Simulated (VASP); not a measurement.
# The crystal structure of HoAl₂Ge₂

HoAl₂Ge₂, trigonal, space group P3̄m1 (No. 164), a = 4.245 Å and c = 6.566 Å. Cell and atoms were relaxed with r²SCAN+U in VASP.

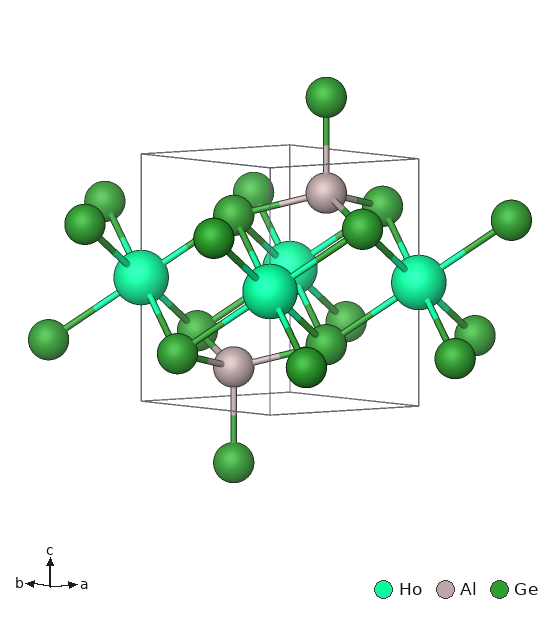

The frame is the conventional cell. Atoms beyond the cell are drawn where they complete the neighbours of those inside.

Each Ho has six Ge neighbours, 2.98 Å away, at the corners of an octahedron. Each Al has four Ge neighbours, 2.53–2.54 Å away, at the corners of a tetrahedron. The HoGe₆ octahedra share edges with one another. The AlGe₄ tetrahedra share edges and corners with one another. Each Ge is bound to four Al and three Ho. The bonds link all atoms into one three-dimensional net.

With 1 formula unit in a cell of 102.4 Å³ the density is 5.90 g/cm³.

The run (VASP, cell relaxation, r2SCAN+U, spin-polarised, HoAl2Ge2, 5 atoms, k-mesh 5×5×3, cutoff 450 eV) took 23 min on 8 MPI ranks of Intel Xeon Platinum 8259CL at 2.50GHz (Skylake/Cascade Lake), shared host.
